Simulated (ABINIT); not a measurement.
# RbBr (Fm-3m): G0W0 in ABINIT against the screening cutoff in the self-energy, part 2 of 2

How does the gap of RbBr (Fm-3m) converge in the screening cutoff in the self-energy?

ABINIT 10.8.3; PBE and many-body steps on it, plane waves. Known limits of the many-body steps: not at the basis limit; no spin-orbit coupling.

So far. Step 2 (Screening, 4×4×4 mesh, 138 bands, screening to 176.9 eV): Local fields lower ε∞ by 17 %. Step 5 (2.3 Ha): The gap on the mesh goes from 4.36 eV to 6.56 eV, a correction of +2.20 eV.

The database entry behind the starting cell differs from later determinations by our own check (about 0.5 % short), so it need not match the best structure at ambient conditions.

## Step 6: 3.2 Ha

Level of this step: G0W0 on PBE, plane waves, norm-conserving pseudopotentials (ABINIT).

run.abi

```
acell 3*1.0 Angstrom
rprim 
  0.000000000000 3.427000000000 3.427000000000
  3.427000000000 0.000000000000 3.427000000000
  3.427000000000 3.427000000000 -0.000000000000
ntypat 2
znucl 37 35
natom 2
typat 1 2
xred 
  0.000000000000 0.000000000000 0.000000000000
  0.500000000000 0.500000000000 0.500000000000
pp_dirpath "pseudos"
pseudos "Rb.upf, Br.upf"
ecut 19
ngkpt 4 4 4
nshiftk 1
shiftk 0 0 0
kptopt 1
chksymbreak 0
istwfk *1
occopt 1
irdwfk 1
optdriver 4
nband 138
gwcalctyp 0
ecutsigx 19
symsigma 1
nkptgw 1
kptgw 
  0.0000000000 0.0000000000 0.0000000000
bdgw 
  6 12
ecuteps 3.2
irdscr 1
ppmodel 1
indata_prefix "in"
outdata_prefix "out"
tmpdata_prefix "tmp"
```

Started as:

```console
> OMP_NUM_THREADS=1 mpirun -n 4 abinit run.abi > log
```

The program printed:

```text
.Version 10.8.3 of ABINIT. v10.8.2 released Aug 2026.

 Symmetries : space group Fm -3 m (#225); Bravais cF (face-center cubic)
[... echo of the input left out ...]
== DATASET  1 ==================================================================
-   mpi_nproc: 4, omp_nthreads: 1 (-1 if OMP is not activated)

--- !DatasetInfo
iteration_state: {dtset: 1, }
dimensions: {natom: 2, nkpt: 8, mband: 138, nsppol: 1, nspinor: 1, nspden: 1, mpw: 2180, }
cutoff_energies: {ecut:  19.0, pawecutdg:  -1.0, }
[...]
10   6.243  -7.381  -3.248  -2.866   0.863  -0.158  -6.288   1.093   7.336
       11   6.243  -7.381  -3.248  -2.866   0.863  -0.158  -6.288   1.093   7.336
       12   6.243  -7.381  -3.248  -2.866   0.863  -0.158  -6.288   1.093   7.336

== END DATASET(S) ==============================================================
================================================================================

 -outvars: echo values of variables after computation  --------
           etotal      0.0000000000E+00
            nband         138
             nkpt           8
          spgroup         225
 [... the other variables as echoed above ...]

 Calculation completed.
```

Elapsed: 8.7 s, on 4 MPI ranks of Arm Neoverse N1, shared host; peak memory 0.53 GiB; 34 s of CPU time.

This step gave:

- G0W0 gap on the points computed: 6.677 eV
- starting gap on the mesh: 4.364 eV
- k of the valence top: 0, 0, 0
- k of the conduction bottom: 0, 0, 0
- least direct G0W0 gap on the computed points: 6.677 eV

Against the run before, the gap moves by +0.113 eV.

## Step 7: 4.9 Ha

run.abi: that of step 6 with these lines changed.

```diff
@@ -33,3 +33,3 @@
   6 12
-ecuteps 3.2
+ecuteps 4.9
 irdscr 1
```

The program printed:

```text
.Version 10.8.3 of ABINIT. v10.8.2 released Aug 2026.

 Symmetries : space group Fm -3 m (#225); Bravais cF (face-center cubic)
[... echo of the input left out ...]
== DATASET  1 ==================================================================
-   mpi_nproc: 4, omp_nthreads: 1 (-1 if OMP is not activated)

--- !DatasetInfo
iteration_state: {dtset: 1, }
dimensions: {natom: 2, nkpt: 8, mband: 138, nsppol: 1, nspinor: 1, nspden: 1, mpw: 2180, }
cutoff_energies: {ecut:  19.0, pawecutdg:  -1.0, }
[...]
10   6.243  -7.381  -3.248  -2.863   0.863  -0.159  -6.285   1.096   7.339
       11   6.243  -7.381  -3.248  -2.863   0.863  -0.159  -6.285   1.096   7.339
       12   6.243  -7.381  -3.248  -2.863   0.863  -0.159  -6.285   1.096   7.339

== END DATASET(S) ==============================================================
================================================================================

 -outvars: echo values of variables after computation  --------
           etotal      0.0000000000E+00
            nband         138
             nkpt           8
          spgroup         225
 [... the other variables as echoed above ...]

 Calculation completed.
```

It took 17 s on 4 MPI ranks; peak memory 0.8 GiB.

This step gave:

| Quantity | Value |
| --- | --- |
| G0W0 gap on the points computed | 6.71 eV |
| starting gap on the mesh | 4.364 eV |
| k of the valence top | 0, 0, 0 |
| k of the conduction bottom | 0, 0, 0 |
| least direct G0W0 gap on the computed points | 6.71 eV |

Against the run before, the gap moves by +0.033 eV.

## Step 8: 6.5 Ha

run.abi: that of step 7 with these lines changed.

```diff
@@ -33,3 +33,3 @@
   6 12
-ecuteps 4.9
+ecuteps 6.5
 irdscr 1
```

The program printed:

```text
.Version 10.8.3 of ABINIT. v10.8.2 released Aug 2026.

 Symmetries : space group Fm -3 m (#225); Bravais cF (face-center cubic)
[... echo of the input left out ...]
== DATASET  1 ==================================================================
-   mpi_nproc: 4, omp_nthreads: 1 (-1 if OMP is not activated)

--- !DatasetInfo
iteration_state: {dtset: 1, }
dimensions: {natom: 2, nkpt: 8, mband: 138, nsppol: 1, nspinor: 1, nspden: 1, mpw: 2180, }
cutoff_energies: {ecut:  19.0, pawecutdg:  -1.0, }
[...]
10   6.243  -7.381  -3.248  -2.863   0.863  -0.159  -6.285   1.096   7.339
       11   6.243  -7.381  -3.248  -2.863   0.863  -0.159  -6.285   1.096   7.339
       12   6.243  -7.381  -3.248  -2.863   0.863  -0.159  -6.285   1.096   7.339

== END DATASET(S) ==============================================================
================================================================================

 -outvars: echo values of variables after computation  --------
           etotal      0.0000000000E+00
            nband         138
             nkpt           8
          spgroup         225
 [... the other variables as echoed above ...]

 Calculation completed.
```

It took 32 s on 4 MPI ranks; peak memory 1.1 GiB; 2.2 min of CPU time.

This step gave:

```yaml
g0w0_gap_on_the_points_computed: 6.721 eV
starting_gap_on_the_mesh: 4.364 eV
k_of_the_valence_top: 0, 0, 0
k_of_the_conduction_bottom: 0, 0, 0
least_direct_g0w0_gap_on_the_computed_points: 6.721 eV
```

Against the run before, the gap moves by +0.011 eV.

## Step 9: The runs together

Times are wall times on 4 MPI ranks of Arm Neoverse N1, shared host, good to a factor of about two. A run's time includes the screening step that it read.

| run | mesh | bands | screening cutoff (eV) | DFT gap (eV) | gap on the mesh (eV) | direct (eV) | ε∞ used | time |
| --- | --- | --- | --- | --- | --- | --- | --- | --- |
| 0.7 Ha | 4×4×4 | 138 | 19 | 4.364 | 6.558 | 6.558 | 2.37 | 98 s |
| 1.3 Ha | 4×4×4 | 138 | 35.4 | 4.364 | 6.477 | 6.477 | 2.37 | 98 s |
| 2.3 Ha | 4×4×4 | 138 | 62.6 | 4.364 | 6.564 | 6.564 | 2.37 | 99 s |
| 3.2 Ha | 4×4×4 | 138 | 87.1 | 4.364 | 6.677 | 6.677 | 2.37 | 1.7 min |
| 4.9 Ha | 4×4×4 | 138 | 133.3 | 4.364 | 6.710 | 6.710 | 2.37 | 1.8 min |
| 6.5 Ha | 4×4×4 | 138 | 176.9 | 4.364 | 6.721 | 6.721 | 2.37 | 2.1 min |

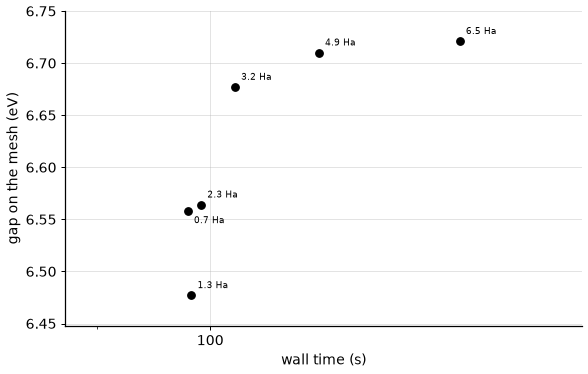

Result against wall time.

## Step 10: Summary of results

```
0.7 Ha       : 6.558 eV
1.3 Ha       : 6.477 eV
2.3 Ha       : 6.564 eV
3.2 Ha       : 6.677 eV
4.9 Ha       : 6.710 eV
6.5 Ha       : 6.721 eV
known limits : not at the basis limit; no spin-orbit coupling
```

In words: The setting moved: screening cutoff in the self-energy. From 0.7 Ha to 6.5 Ha the gap moves by +0.16 eV, not steadily: it passes through 6.48 eV. The last step still moves it by +0.011 eV. Bands and screening cutoff are coupled, so a series along one setting does not show full convergence. Bands and cutoff are finite, so the gap is not at the basis limit. The miss can reach some tenths of an eV and take either sign; the mesh is an error of its own. In the G0W0 runs levels were corrected at 1 k point alone, so a gap called «on the mesh» is the least over those, and an edge elsewhere would be missed. The many-body steps are scalar-relativistic: spin-orbit coupling is not in them.

[Paths, hosts, dates, memory and timing lines, banners, echoed tables and standing remarks are left out of the program output.]

[Logs are printed without paths, hosts, clocks, repeated set-up lines and the standing remarks that a program may print on its own settings, such as how far it seeks lower states.]

[Runs of the session that timed out or met a known fault of the program may be left out.]

[Hosts, paths, dates, database ids (printed as entryN), source tags and the programs' standing remarks are cut or masked in the printed files.]

[G0W0 gaps are taken among the corrected bands and points alone; a level outside them can change the order at an edge.]

[Where the unnamed code stands beside ABINIT at settings called matched, ABINIT's density can come from a denser mesh and the files from another edition; pairs whose starting gaps differed by over 0.03 eV were left out, so agreement reads better than it is.]
